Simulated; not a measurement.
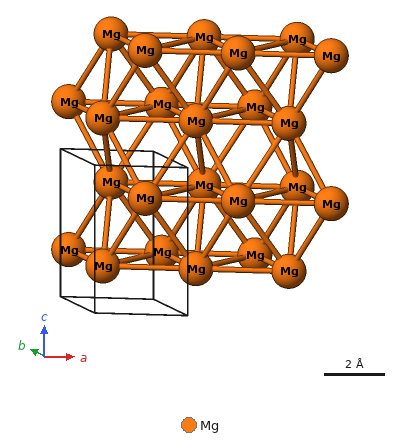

Fig. 1: The input geometry (ball-and-stick view of the cell of the calculation, repeated 3 × 2 × 2, seen slightly off an axis).

# Single-point calculation, with input and output: Mg

System: Mg (P6₃/mmc, 2 atoms in the cell).
Method: DFT, LDA, all-electron LAPW, scalar-relativistic; levels and slopes on a fine mesh, independent-particle optical spectra, no spin polarisation.

The structure derives from an entry of the Crystallography Open Database.

### The input
```yaml
crystal:
  lattice:
    - [3.14802840018, 0.0, 0.0]
    - [-1.57401420009, 2.72627256639, 0.0]
    - [0.0, 0.0, 5.03731857963]
  atoms:
    - { symbol: Mg, position: [0.333333333333, 0.666666666667, 0.25] }
    - { symbol: Mg, position: [0.666666666667, 0.333333333333, 0.75] }
kpoints:
  mp_grid: { grid: [12, 12, 8] }
scf:
  occupations: { method: fermi_dirac, width: 0.1 }
hamiltonian:
  xc: lda
  pseudopotentials: { kind: all_electron, lapw: { basis_error: 0.001 } }
output:
  forces: true
  stress: true
  eigenvalues: true
  eigenstates:
    nscf_kmesh: { grid: [20, 20, 12] }
    de_dk: true
    e_range: [-14, 14]
  optics:
    e_range: [0, 25]
    de: 0.2
    sigma: 0.2
    bands: { spectra_wanted_up_to: 25 }
    nscf_kmesh: { grid: [20, 20, 12] }
    drude_damping: 0.03
checkpoint:
  write: ck
  write_wavefunctions: false
```

Run on 1 thread of Intel Xeon (Granite Rapids), 64 GiB of memory available, shared host.

Run as:
```bash
dft run input.yaml --threads 1 --pin off --max-ram 3072MiB --backend cpu --events-out ev --progress --plain --runs-dir out
```

### What the program printed
```
LAPW: plane waves up to 5.482 Å⁻¹, error target 1.0e-3 eV per atom; small_component_spin mean_spin; Mg in spheres of 1.553 Å, 10 of its electrons in bands, Dirac shells [] (how accurate: hamiltonian.pseudopotentials.lapw.basis_error, Limitations)
Engine: dft, x86_64-unknown-linux-gnu
Pseudopotentials: kind: all_electron
Pseudopotential: Mg, LAPW, valence charge 10, lapw/all_electron/scalar/gaussian/Mg, Koelling and Harmon's equation, gaussian nucleus
Functional definition: SPW92
  exchange = slater_x
  correlation = pw_c
Crystal: 2 atoms, lattice volume = 43.232 Å³
Basis set: ecut = 114.50334427059278 eV, 123 PW (Γ), exchange–correlation at level 2
Bands: 14, of which v1, the nominal top of the filled ones, is band 10 counted from 1 (9 counted from 0)
Symmetry: 24 space group operations
Space group: P63/mmc (ITA 194), of the structure as read, at distance tolerance 3.5e-5 Å
k-points: 95 of 1152
Non-local potential: Mg, projectors of the file, none
Initial density: superposition of atomic densities (chi_scale 0.1, normalization cell)
Initial wavefunctions: plane waves of lowest kinetic energy (no species holds an atomic orbital)
Functional: x = slater, c = lda
iter 1 solved again at ethr=1.04e-4 eV; its pass at ethr=1.00e-1 eV (dr2=2.09e-2 eV) is discarded
SCF iter   1: F=—  HF=-10858.518138 eV  |F-HF|=—  |Δ(HF+E_count)|=         —  Δρ=7.78e-3  dr2=2.10e-2  ethr=1.04e-4  ⟨swp⟩=3.3  Hψ=10082  notcnv=0
preconditioner: auto → none  [metal: Δε(μ)=0.041 eV  Ē_g=7.137 eV  σ=0.100 eV  W_gap=0.10  n_scr=8 (ndim 8)  ℏωp=11.3 eV  f_vac=0.000  D(μ)=0.79/eV (n_scr^D=2)  sad-step TF]
SCF iter   2: F=—  HF=-10858.501147 eV  |F-HF|=—  |Δ(HF+E_count)|=   1.70e-2  Δρ=5.03e-3  dr2=9.87e-3  ethr=1.04e-4  ⟨swp⟩=2.0  Hψ=3740  notcnv=0
iter 3 solved again at ethr=1.20e-6 eV; its pass at ethr=4.93e-5 eV (dr2=2.40e-4 eV) is discarded
SCF iter   3: F=—  HF=-10858.497190 eV  |F-HF|=—  |Δ(HF+E_count)|=   3.96e-3  Δρ=7.06e-4  dr2=2.39e-4  ethr=1.20e-6  ⟨swp⟩=2.0  Hψ=6446  notcnv=0
SCF iter   4: F=—  HF=-10858.497145 eV  |F-HF|=—  |Δ(HF+E_count)|=   4.47e-5  Δρ=1.56e-4  dr2=1.22e-5  ethr=1.20e-6  ⟨swp⟩=2.0  Hψ=3740  notcnv=0
SCF iter   5: F=—  HF=-10858.497141 eV  |F-HF|=—  |Δ(HF+E_count)|=   3.72e-6  Δρ=2.92e-5  dr2=4.14e-7  ethr=6.11e-8  ⟨swp⟩=2.1  Hψ=3746  notcnv=0
SCF iter   6: F=—  HF=-10858.497141 eV  |F-HF|=—  |Δ(HF+E_count)|=   3.69e-8  Δρ=2.64e-6  dr2=3.26e-9  ethr=2.07e-9  ⟨swp⟩=2.2  Hψ=3767  notcnv=0
SCF iter   7: F=-10858.497142 eV  HF=-10858.497142 eV  |F-HF|=8.37e-11  |Δ(HF+E_count)|=   5.13e-9  Δρ=1.30e-7  dr2=7.40e-12  ethr=1.63e-11  ⟨swp⟩=2.7  Hψ=3877  notcnv=0
SCF 1 converged in 7 iterations: F = -10858.497142 eV  dr2 = 7.40e-12
NSCF: frozen V_eff on 308 k-points
the basis was enlarged: its passes take 15.9 MiB over the memory plan, 1 of 1 planned eigensolver slots
NSCF: frozen V_eff on 308 k-points
SCF converged after 7 iterations
Free energy (F): -10858.497142 eV
Harris-Foulkes:  -10858.497142 eV  (|F-HF|=8.37e-11)
Internal energy: -10858.470677 eV  (E = F + TS)
E sigma→0 (E₀):  -10858.483909 eV
Entropy (-TS):   -0.026465 eV (-13.232 meV/atom)
Fermi energy:    5.656862 eV
--- Per-component energies (eV) ---
  E_band       = -710.404749
  E_kinetic    = 10860.500407
  E_xc         = -849.375144
  E_electrostatic = -20869.595940  (all electrons and nuclei)
  E_smearing   = -0.026465  (= −TS)
  E_closure    = 0.000000  (closes the sum)
  E_atoms      = -10854.956926  (free atoms, spherical and without spin; not in F)
  Σ components = -10858.497142   (vs F -10858.497142, Δ=0.00e0)
  Basis errors (estimates in eV, not in F): energy 2.5e-4 per atom: plane waves 2.5e-4 (1.3e-4 summed), levels above the bands 1.4e-24, relativity 2.6e-10, radial functions 3.5e-6, core shells 6.5e-15; eigenvalues (radial functions only) 5.9e-6; not estimated: angular momenta, meshes, grids; target (lapw.basis_error) 1.0e-3; muffin-tin radii Mg 1.553 Å
--- Forces (eV/Å), atoms counted from 1 ---
  atom   1  Mg    -0.00000000     0.00000000     0.00000000
  atom   2  Mg     0.00000000    -0.00000000     0.00000000
  max |Σ_I F_I| component: 5.78e-19 eV/Å
--- Stress (GPa, compression-positive) ---
        0.046006       0.000000       0.000000
        0.000000       0.046006       0.000000
        0.000000       0.000000       0.015804
  P = ⅓ Tr σ = 0.0359 GPa (0.359 kbar)
--- Band table (eV; the first three rows and the last of 95) ---
  k-point 0: bands = ["-69.5559", "-69.5513", "-36.9975", "-36.9603", "-36.9603", "-36.9536", "-36.9535", "-36.9535", "-1.4861", "4.0342", "4.5583", "16.7846", "16.7846", "16.9145"]
  k-point 1: bands = ["-69.5557", "-69.5514", "-36.9958", "-36.9600", "-36.9600", "-36.9553", "-36.9537", "-36.9537", "-1.3930", "2.9483", "5.8021", "16.8566", "16.8566", "16.9748"]
  k-point 2: bands = ["-69.5552", "-69.5519", "-36.9911", "-36.9601", "-36.9593", "-36.9593", "-36.9545", "-36.9545", "-1.1142", "1.7993", "7.4242", "15.2527", "17.0639", "17.0639"]
  k-point 94: bands = ["-69.5507", "-69.5507", "-36.9874", "-36.9874", "-36.9772", "-36.9772", "-36.9614", "-36.9614", "5.8631", "5.8631", "6.3593", "6.3593", "7.2761", "7.2761"]
--- Fermi surface from the table of eigenstates, both spin states counted (twice the sheets' area in a run without spin) ---
  How far the three rows differ hints at the mesh's error and does not bound it.
  reading                E - E_F (eV)   area (Å⁻²)  resistivity times mean free path along x, y, z (Ω·m²), under one mean free path over the surface
  by tetrahedra                0.0663       28.836  1.1926e-15  1.1926e-15  8.6750e-16
  by the states' slopes        0.0444       30.735  1.0061e-15  1.0061e-15  9.7264e-16
  on every second point        0.0702       17.499  1.9692e-15  1.9692e-15  1.4253e-15
```

### Key numbers

```csv
quantity,value
outcome,converged
space group (tolerance 0.01 Å),P6₃/mmc (194)
electrons in bands (core shells apart),20
free energy,−10858.4971 eV
Fermi energy,5.657 eV
pressure,0.04 GPa
largest force (length of the vector),under 0.001 eV/Å
wall time,55 s
peak memory,0.42 GiB
```

Warnings of the run: the optical spectrum is taken on partly filled bands.
